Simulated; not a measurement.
# CHGeP (triplet): PBE, r2SCAN, PBE0, B3LYP, wB97X-V over vertical spin and charge gaps and displaced geometries, cc-pVDZ, part 2 of 3

Gaussian basis; cc-pVDZ, all electrons in the functionals.

**15. r2SCAN, displaced geometry v2**

File in.yaml:

```yaml
crystal:
  periodic: [false, false, false]
  atoms:
    - {symbol: C, position_ang: [0.064568, 0.023749, 1.060114]}
    - {symbol: P, position_ang: [-0.100306, 0.032123, -0.476948]}
    - {symbol: Ge, position_ang: [-0.023685, -0.000301, -2.735393]}
    - {symbol: H, position_ang: [0.059423, -0.055571, 2.152227]}
basis:
  gaussian: {orbitals: cc-pVDZ}
magnetization: {spin_polarized: true, initial_magnetization: 2}
hamiltonian: {xc: {name: r2SCAN}}
output: {forces: true}
```

Run with:

```bash
> dft run in.yaml --threads 1 --pin off --events-out ev --progress --plain --max-ram 2393MiB
```

Output:

```text
Functional definition: r2SCAN
  name "r2SCAN"
  cite "Furness, Kaplan, Ning, Perdew & Sun, J. Phys. Chem. Lett. 11, 8208 (2020) doi:10.1021/acs.jpclett.0c02405"
  cite "Furness, Kaplan, Ning, Perdew & Sun, J. Phys. Chem. Lett. 11, 9248 (2020) doi:10.1021/acs.jpclett.0c03077"
  parent r2scan
  parameter k0 = 0.174
  parameter k1 = 0.065
  parameter a1 = 4.9479
  exchange = r2scan_x(k0 = k0, k1 = k1, a1 = a1)
  correlation = r2scan_c
698 factors; integrals over basis functions are off by at most 1.2e-3 eV
mean field evaluation 1: about -66842.4426 eV, gradient 4.4e1 eV
mean field evaluation 2: about -66730.4372 eV, gradient 1.1e2 eV
mean field evaluation 4: about -66851.6528 eV, gradient 1.8e1 eV
mean field evaluation 8: about -66854.3833 eV, gradient 2.0e-1 eV
mean field evaluation 16: about -66854.3849 eV, gradient 7.4e-4 eV
mean field -66854.38492667 eV, -2456.8533305254 hartree, gradient 5.3e-5 eV, S^2 2.065121; 0 other end points of the search recorded, 0 dependent functions left out
the calculation of the forces begins
reference -66854.38493616 eV, -2456.8533308741 hartree; 28, 26 occupied and 36, 38 virtual orbitals, 698 factors
Total energy: -66854.38493616 eV, -2456.8533308741 hartree
Atom 0 at     0.064568     0.023749     1.060114 Å, force     0.129390    -0.112414     2.162059 eV/Å
Atom 1 at    -0.100306     0.032123    -0.476948 Å, force    -0.147247     0.006588    -1.625489 eV/Å
Atom 2 at    -0.023685    -0.000301    -2.735393 Å, force    -0.005422     0.015865    -0.018882 eV/Å
Atom 3 at     0.059423    -0.055571     2.152227 Å, force     0.023280     0.089961    -0.517688 eV/Å
Dipole moment:    -0.005020    -0.017925     0.118848 e Å
```

It took 7 s on 1 thread of Arm Neoverse V2, shared host.

From the report: ⟨S²⟩ of the determinant 2.065 (pure triplet: 2.00).

From charge 0, triplet: +1.0 kJ/mol.

**16. PBE0, charge 0, triplet**

File in.yaml:

```yaml
crystal:
  periodic: [false, false, false]
  atoms:
    - {symbol: C, position_ang: [0.000000, 0.000000, 1.069273]}
    - {symbol: P, position_ang: [0.000000, 0.000000, -0.479383]}
    - {symbol: Ge, position_ang: [0.000000, 0.000000, -2.729648]}
    - {symbol: H, position_ang: [0.000000, 0.000000, 2.139758]}
basis:
  gaussian: {orbitals: cc-pVDZ}
magnetization: {spin_polarized: true, initial_magnetization: 2}
hamiltonian: {xc: {name: PBE0}}
output: {forces: true, orbitals: {seedname: orbitals}}
```

Same command.

Output:

```text
Functional definition: PBE0
  name "PBE0"
  cite "Adamo & Barone, J. Chem. Phys. 110, 6158 (1999) doi:10.1063/1.478522"
  cite "Perdew, Burke & Ernzerhof, Phys. Rev. Lett. 77, 3865 (1996) doi:10.1103/PhysRevLett.77.3865"
  parent pbe
  parameter a = 0.25
  parameter kappa = 0.804
  parameter beta = 0.06672455060314922
  exchange = (1 - a)*pbe_x(kappa = kappa, mu = beta*pi^2/3) + a*exact_x
  correlation = pbe_c(beta = beta)
698 factors; integrals over basis functions are off by at most 1.2e-3 eV
mean field evaluation 1: about -66834.1661 eV, gradient 3.9e1 eV
mean field evaluation 2: about -66756.8809 eV, gradient 9.4e1 eV
mean field evaluation 4: about -66842.8274 eV, gradient 1.2e1 eV
mean field evaluation 8: about -66843.9296 eV, gradient 3.5e-1 eV
mean field evaluation 16: about -66843.9686 eV, gradient 1.9e-3 eV
mean field -66843.96857916 eV, -2456.4705368150 hartree, gradient 8.1e-5 eV, S^2 2.066733; 0 other end points of the search recorded, 0 dependent functions left out
the calculation of the forces begins
reference -66843.96860233 eV, -2456.4705376664 hartree; 28, 26 occupied and 36, 38 virtual orbitals, 698 factors
Total energy: -66843.96860233 eV, -2456.4705376664 hartree
Atom 0 at     0.000000     0.000000     1.069273 Å, force     0.000000     0.000000     0.625302 eV/Å
Atom 1 at     0.000000     0.000000    -0.479383 Å, force    -0.000000    -0.000000    -0.797855 eV/Å
Atom 2 at     0.000000     0.000000    -2.729648 Å, force     0.000000     0.000000    -0.203705 eV/Å
Atom 3 at     0.000000     0.000000     2.139758 Å, force    -0.000000    -0.000000     0.376258 eV/Å
Dipole moment:    -0.000000    -0.000000     0.099220 e Å
```

Run time: 4.1 s. Hardware: 1 thread of Arm Neoverse V2, shared host.

From the report: ⟨S²⟩ of the determinant 2.067 (pure triplet: 2.00).

The fields below are evaluated on a grid from the run's orbitals.

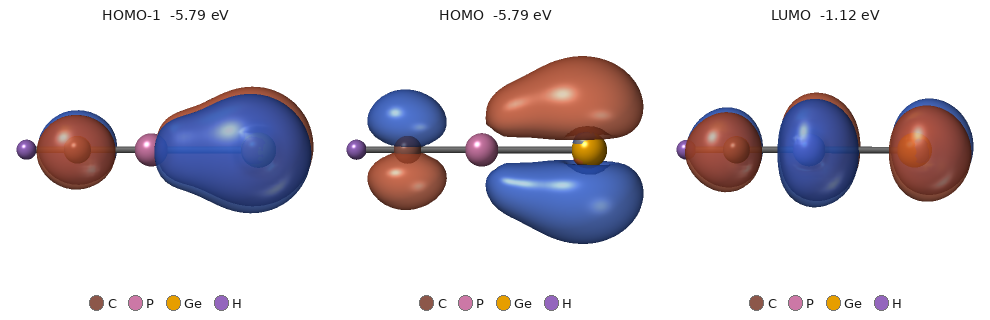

Frontier orbitals at PBE0/cc-pVDZ (alpha spin); each surface holds 70 % of the orbital's density, blue and red mark the sign.

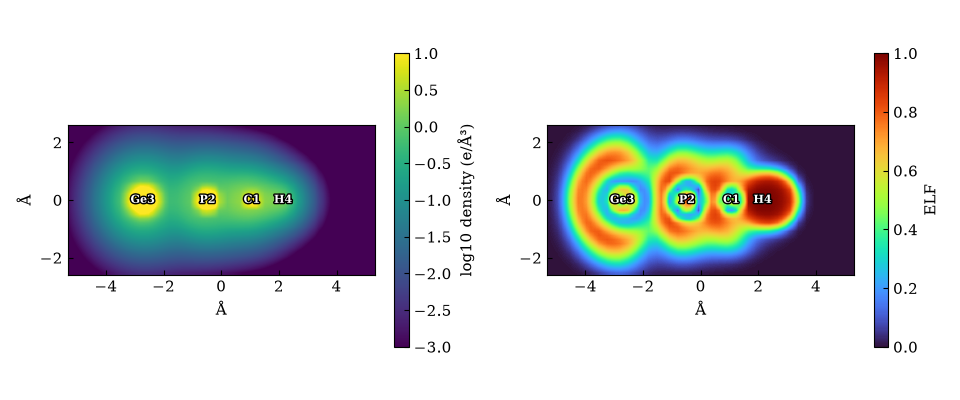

Density (left) and ELF (right) in a plane through or near 4 of the atoms.

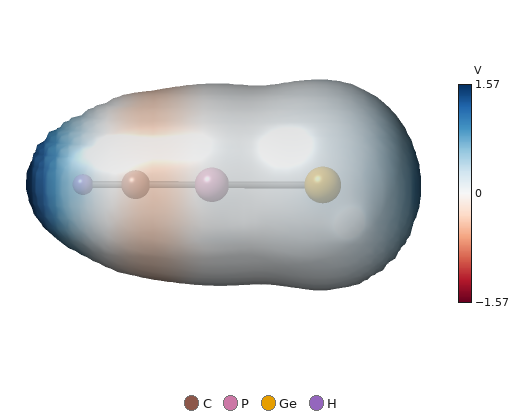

The potential that a unit positive charge feels on the 0.002 e/bohr³ surface, from -0.34 V near C1 to 1.57 V near H4.

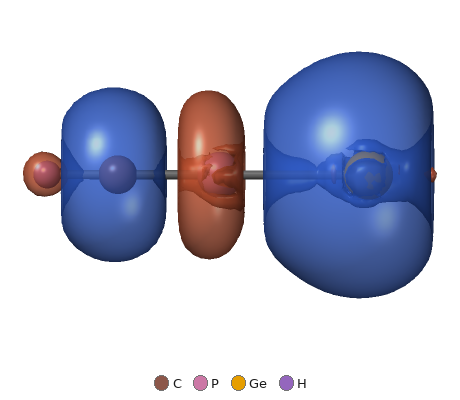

Spin density at ±0.02 e/Å³ (alpha excess blue, beta excess red).

**17. PBE0, charge 0, singlet**

in.yaml, as its differences from that of step 16:

```diff
@@ -9,4 +9,4 @@
   gaussian: {orbitals: cc-pVDZ}
-magnetization: {spin_polarized: true, initial_magnetization: 2}
+magnetization: {spin_polarized: true, initial_magnetization: 0}
 hamiltonian: {xc: {name: PBE0}}
-output: {forces: true, orbitals: {seedname: orbitals}}
+output: {orbitals: {seedname: orbitals}}
```

Same command.

Output, shortened:

```text
Functional definition: PBE0
  name "PBE0"
  cite "Adamo & Barone, J. Chem. Phys. 110, 6158 (1999) doi:10.1063/1.478522"
  cite "Perdew, Burke & Ernzerhof, Phys. Rev. Lett. 77, 3865 (1996) doi:10.1103/PhysRevLett.77.3865"
  parent pbe
[...]
698 factors; integrals over basis functions are off by at most 1.2e-3 eV
[...]
mean field -66843.69569171 eV, -2456.4605083862 hartree, gradient 2.3e-5 eV, S^2 1.027928; 5 other end points of the search recorded, 0 dependent functions left out
reference -66843.69571399 eV, -2456.4605092049 hartree; 27, 27 occupied and 37, 37 virtual orbitals, 698 factors
Total energy: -66843.69571399 eV, -2456.4605092049 hartree
```

Wall time 14 s (1 thread of Arm Neoverse V2, shared host).

From the report: ⟨S²⟩ of the determinant 1.028 (pure singlet: 0.00). The determinant is far from a pure spin state, so its energy mixes those of several spin states (harmless only where they are near-degenerate, as at dissociation).

From charge 0, triplet: +26.3 kJ/mol.

Orbitals, density, ELF and potential are computed afterwards from the orbital file.

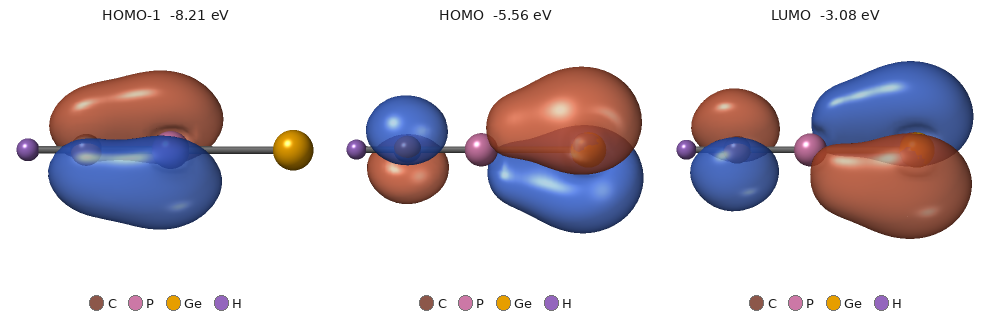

PBE0/cc-pVDZ orbitals (alpha spin) near the gap, drawn at the value that encloses 70 % of each; the two colours are the two signs.

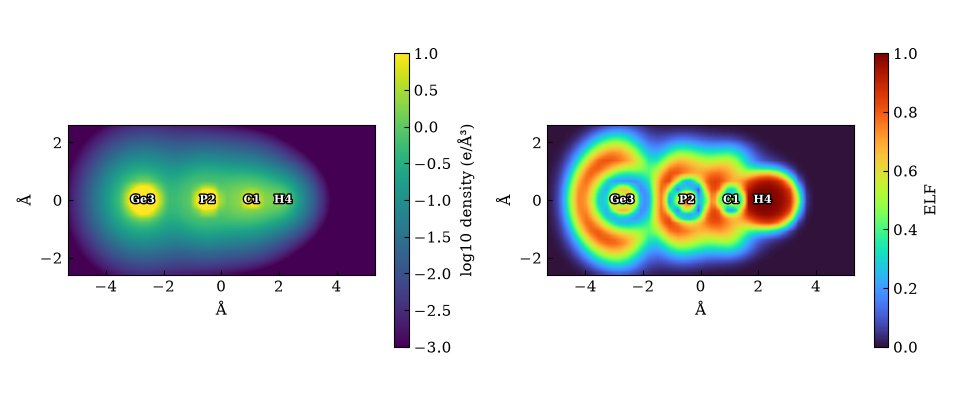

Density (left) and ELF (right) in a plane through or near 4 of the atoms.

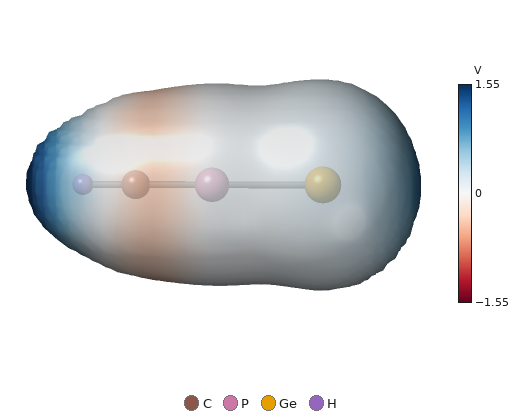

The potential that a unit positive charge feels on the 0.002 e/bohr³ surface, from -0.38 V near C1 to 1.55 V near H4.

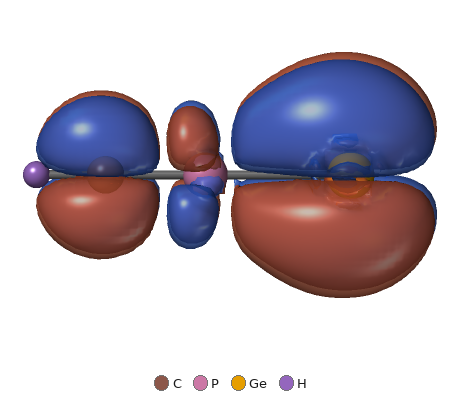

Spin density at ±0.01 e/Å³ (alpha excess blue, beta excess red).

**18. PBE0, charge 0, quintet**

in.yaml, as its differences from that of step 17:

```diff
@@ -9,4 +9,4 @@
   gaussian: {orbitals: cc-pVDZ}
-magnetization: {spin_polarized: true, initial_magnetization: 0}
+magnetization: {spin_polarized: true, initial_magnetization: 4}
 hamiltonian: {xc: {name: PBE0}}
-output: {orbitals: {seedname: orbitals}}
+output: {forces: true, orbitals: {seedname: orbitals}}
```

Same command.

Output:

```text
Functional definition: PBE0
  name "PBE0"
  cite "Adamo & Barone, J. Chem. Phys. 110, 6158 (1999) doi:10.1063/1.478522"
  cite "Perdew, Burke & Ernzerhof, Phys. Rev. Lett. 77, 3865 (1996) doi:10.1103/PhysRevLett.77.3865"
  parent pbe
  parameter a = 0.25
  parameter kappa = 0.804
  parameter beta = 0.06672455060314922
  exchange = (1 - a)*pbe_x(kappa = kappa, mu = beta*pi^2/3) + a*exact_x
  correlation = pbe_c(beta = beta)
698 factors; integrals over basis functions are off by at most 1.2e-3 eV
mean field evaluation 1: about -66826.0908 eV, gradient 4.3e1 eV
mean field evaluation 2: about -66705.8694 eV, gradient 1.1e2 eV
mean field evaluation 4: about -66834.2230 eV, gradient 2.1e1 eV
mean field evaluation 8: about -66839.0335 eV, gradient 1.1e0 eV
mean field evaluation 16: about -66839.0884 eV, gradient 4.4e-3 eV
mean field evaluation 32: about -66826.0908 eV, gradient 4.3e1 eV
mean field evaluation 64: about -66839.1820 eV, gradient 4.8e-6 eV
mean field evaluation 96: about -66839.2933 eV, gradient 3.7e0 eV
mean field -66839.66335938 eV, -2456.3123229061 hartree, gradient 7.9e-6 eV, S^2 6.034173; 10 other end points of the search recorded, 0 dependent functions left out
the calculation of the forces begins
reference -66839.66338239 eV, -2456.3123237518 hartree; 29, 25 occupied and 35, 39 virtual orbitals, 698 factors
Total energy: -66839.66338239 eV, -2456.3123237518 hartree
Atom 0 at     0.000000     0.000000     1.069273 Å, force     0.000000     0.000000     7.310359 eV/Å
Atom 1 at     0.000000     0.000000    -0.479383 Å, force    -0.000000    -0.000000    -5.344963 eV/Å
Atom 2 at     0.000000     0.000000    -2.729648 Å, force     0.000000    -0.000000    -2.275961 eV/Å
Atom 3 at     0.000000     0.000000     2.139758 Å, force    -0.000000    -0.000000     0.310565 eV/Å
Dipole moment:    -0.000000    -0.000000     0.396829 e Å
```

It took 23 s on 1 thread of Arm Neoverse V2, shared host.

From the report: ⟨S²⟩ of the determinant 6.034 (pure quintet: 6.00).

From charge 0, triplet: +415.4 kJ/mol.

Orbitals, density, ELF and potential are computed afterwards from the orbital file.

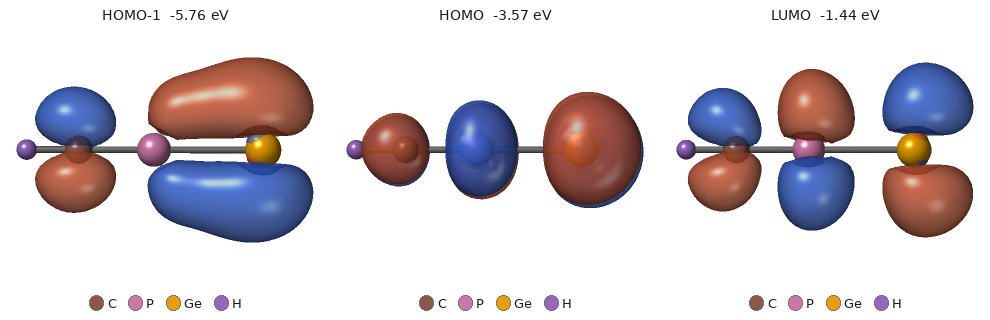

PBE0/cc-pVDZ orbitals (alpha spin) near the gap, drawn at the value that encloses 70 % of each; the two colours are the two signs.

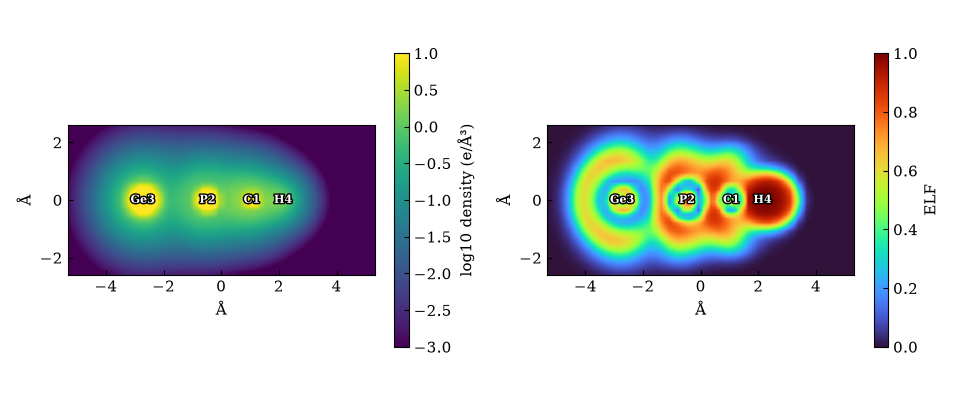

Density (left) and ELF (right) in a plane through or near 4 of the atoms.

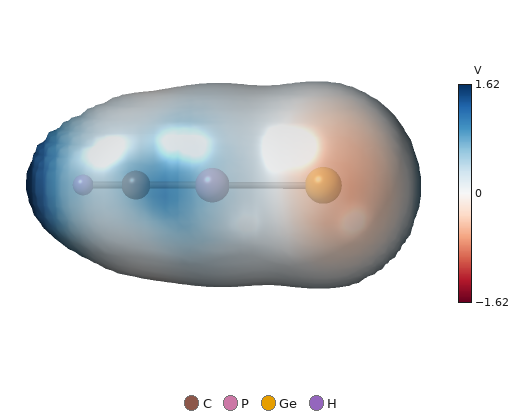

The potential that a unit positive charge feels on the 0.002 e/bohr³ surface, from -0.56 V near Ge3 to 1.62 V near H4.

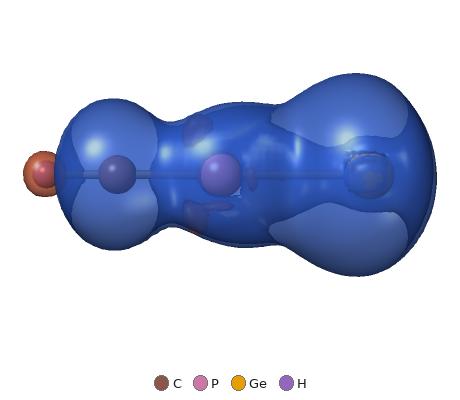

Spin density at ±0.04 e/Å³ (alpha excess blue, beta excess red).

**19. PBE0, charge 1, doublet**

in.yaml, as its differences from that of step 18:

```diff
@@ -9,3 +9,4 @@
   gaussian: {orbitals: cc-pVDZ}
-magnetization: {spin_polarized: true, initial_magnetization: 4}
+total_charge: 1
+magnetization: {spin_polarized: true, initial_magnetization: 1}
 hamiltonian: {xc: {name: PBE0}}
```

The command is unchanged.

Output:

```text
Functional definition: PBE0
  name "PBE0"
  cite "Adamo & Barone, J. Chem. Phys. 110, 6158 (1999) doi:10.1063/1.478522"
  cite "Perdew, Burke & Ernzerhof, Phys. Rev. Lett. 77, 3865 (1996) doi:10.1103/PhysRevLett.77.3865"
  parent pbe
  parameter a = 0.25
  parameter kappa = 0.804
  parameter beta = 0.06672455060314922
  exchange = (1 - a)*pbe_x(kappa = kappa, mu = beta*pi^2/3) + a*exact_x
  correlation = pbe_c(beta = beta)
698 factors; integrals over basis functions are off by at most 1.2e-3 eV
mean field evaluation 1: about -66816.2193 eV, gradient 5.4e1 eV
mean field evaluation 2: about -66642.3517 eV, gradient 1.3e2 eV
mean field evaluation 4: about -66834.0708 eV, gradient 1.6e1 eV
mean field evaluation 8: about -66836.1160 eV, gradient 3.8e-1 eV
mean field evaluation 16: about -66836.1213 eV, gradient 2.3e-2 eV
mean field evaluation 32: about -66835.2019 eV, gradient 4.5e0 eV
mean field -66836.12138240 eV, -2456.1821576530 hartree, gradient 1.8e-5 eV, S^2 0.786854; 2 other end points of the search recorded, 0 dependent functions left out
the calculation of the forces begins
reference -66836.12140443 eV, -2456.1821584627 hartree; 27, 26 occupied and 37, 38 virtual orbitals, 698 factors
Total energy: -66836.12140443 eV, -2456.1821584627 hartree
Atom 0 at     0.000000     0.000000     1.069273 Å, force     0.000000     0.000000    -0.102659 eV/Å
Atom 1 at     0.000000     0.000000    -0.479383 Å, force    -0.000000    -0.000000     0.728354 eV/Å
Atom 2 at     0.000000     0.000000    -2.729648 Å, force     0.000000     0.000000    -1.289182 eV/Å
Atom 3 at     0.000000     0.000000     2.139758 Å, force    -0.000000    -0.000000     0.663487 eV/Å
Dipole moment:    -0.000000    -0.000000     0.252943 e Å
```

Wall time 6 s (1 thread of Arm Neoverse V2, shared host).

From the report: ⟨S²⟩ of the determinant 0.787 (pure doublet: 0.75).

From charge 0, triplet: +757.1 kJ/mol.

**20. PBE0, charge 1, quartet**

in.yaml, as its differences from that of step 19:

```diff
@@ -10,4 +10,4 @@
 total_charge: 1
-magnetization: {spin_polarized: true, initial_magnetization: 1}
+magnetization: {spin_polarized: true, initial_magnetization: 3}
 hamiltonian: {xc: {name: PBE0}}
-output: {forces: true, orbitals: {seedname: orbitals}}
+output: {orbitals: {seedname: orbitals}}
```

The command is unchanged.

Output, shortened:

```text
Functional definition: PBE0
  name "PBE0"
  cite "Adamo & Barone, J. Chem. Phys. 110, 6158 (1999) doi:10.1063/1.478522"
  cite "Perdew, Burke & Ernzerhof, Phys. Rev. Lett. 77, 3865 (1996) doi:10.1103/PhysRevLett.77.3865"
  parent pbe
[...]
698 factors; integrals over basis functions are off by at most 1.2e-3 eV
[...]
mean field -66834.00801292 eV, -2456.1044927570 hartree, gradient 2.1e-5 eV, S^2 3.782039; 3 other end points of the search recorded, 0 dependent functions left out
reference -66834.00803484 eV, -2456.1044935625 hartree; 28, 25 occupied and 36, 39 virtual orbitals, 698 factors
Total energy: -66834.00803484 eV, -2456.1044935625 hartree
```

Run time: 8.5 s. Hardware: 1 thread of Arm Neoverse V2, shared host.

From the report: ⟨S²⟩ of the determinant 3.782 (pure quartet: 3.75).

From charge 0, triplet: +961.0 kJ/mol.

**21. PBE0, displaced geometry v1**

File in.yaml:

```yaml
crystal:
  periodic: [false, false, false]
  atoms:
    - {symbol: C, position_ang: [0.002337, -0.001845, 1.091494]}
    - {symbol: P, position_ang: [0.001504, -0.017987, -0.468315]}
    - {symbol: Ge, position_ang: [0.049468, 0.041323, -2.761193]}
    - {symbol: H, position_ang: [-0.053309, -0.021491, 2.138015]}
basis:
  gaussian: {orbitals: cc-pVDZ}
magnetization: {spin_polarized: true, initial_magnetization: 2}
hamiltonian: {xc: {name: PBE0}}
output: {orbitals: {seedname: orbitals}}
```

Same command.

Output, shortened:

```text
Functional definition: PBE0
  name "PBE0"
  cite "Adamo & Barone, J. Chem. Phys. 110, 6158 (1999) doi:10.1063/1.478522"
  cite "Perdew, Burke & Ernzerhof, Phys. Rev. Lett. 77, 3865 (1996) doi:10.1103/PhysRevLett.77.3865"
  parent pbe
[...]
698 factors; integrals over basis functions are off by at most 1.2e-3 eV
[...]
mean field -66843.95538806 eV, -2456.4700520508 hartree, gradient 5.6e-5 eV, S^2 2.069110; 0 other end points of the search recorded, 0 dependent functions left out
reference -66843.95541127 eV, -2456.4700529040 hartree; 28, 26 occupied and 36, 38 virtual orbitals, 698 factors
Total energy: -66843.95541127 eV, -2456.4700529040 hartree
```

Wall time 3.5 s (1 thread of Arm Neoverse V2, shared host).

From the report: ⟨S²⟩ of the determinant 2.069 (pure triplet: 2.00).

From charge 0, triplet: +1.3 kJ/mol.

**22. PBE0, displaced geometry v2**

File in.yaml:

```yaml
crystal:
  periodic: [false, false, false]
  atoms:
    - {symbol: C, position_ang: [0.064568, 0.023749, 1.060114]}
    - {symbol: P, position_ang: [-0.100306, 0.032123, -0.476948]}
    - {symbol: Ge, position_ang: [-0.023685, -0.000301, -2.735393]}
    - {symbol: H, position_ang: [0.059423, -0.055571, 2.152227]}
basis:
  gaussian: {orbitals: cc-pVDZ}
magnetization: {spin_polarized: true, initial_magnetization: 2}
hamiltonian: {xc: {name: PBE0}}
output: {forces: true, orbitals: {seedname: orbitals}}
```

Launched as before.

Output:

```text
Functional definition: PBE0
  name "PBE0"
  cite "Adamo & Barone, J. Chem. Phys. 110, 6158 (1999) doi:10.1063/1.478522"
  cite "Perdew, Burke & Ernzerhof, Phys. Rev. Lett. 77, 3865 (1996) doi:10.1103/PhysRevLett.77.3865"
  parent pbe
  parameter a = 0.25
  parameter kappa = 0.804
  parameter beta = 0.06672455060314922
  exchange = (1 - a)*pbe_x(kappa = kappa, mu = beta*pi^2/3) + a*exact_x
  correlation = pbe_c(beta = beta)
698 factors; integrals over basis functions are off by at most 1.2e-3 eV
mean field evaluation 1: about -66834.2984 eV, gradient 3.9e1 eV
mean field evaluation 2: about -66757.0650 eV, gradient 9.4e1 eV
mean field evaluation 4: about -66842.8336 eV, gradient 1.2e1 eV
mean field evaluation 8: about -66843.9203 eV, gradient 3.5e-1 eV
mean field evaluation 16: about -66843.9592 eV, gradient 3.7e-3 eV
mean field -66843.95915404 eV, -2456.4701904481 hartree, gradient 8.3e-5 eV, S^2 2.065791; 0 other end points of the search recorded, 0 dependent functions left out
the calculation of the forces begins
reference -66843.95917697 eV, -2456.4701912908 hartree; 28, 26 occupied and 36, 38 virtual orbitals, 698 factors
Total energy: -66843.95917697 eV, -2456.4701912908 hartree
Atom 0 at     0.064568     0.023749     1.060114 Å, force     0.061044    -0.121104     1.760684 eV/Å
Atom 1 at    -0.100306     0.032123    -0.476948 Å, force    -0.092068     0.010379    -1.079132 eV/Å
Atom 2 at    -0.023685    -0.000301    -2.735393 Å, force    -0.003565     0.013815    -0.136968 eV/Å
Atom 3 at     0.059423    -0.055571     2.152227 Å, force     0.034588     0.096911    -0.544584 eV/Å
Dipole moment:    -0.006592    -0.018266     0.106927 e Å
```

It took 4.3 s on 1 thread of Arm Neoverse V2, shared host.

From the report: ⟨S²⟩ of the determinant 2.066 (pure triplet: 2.00).

From charge 0, triplet: +0.9 kJ/mol.

(Continued in part 3 of 3.)
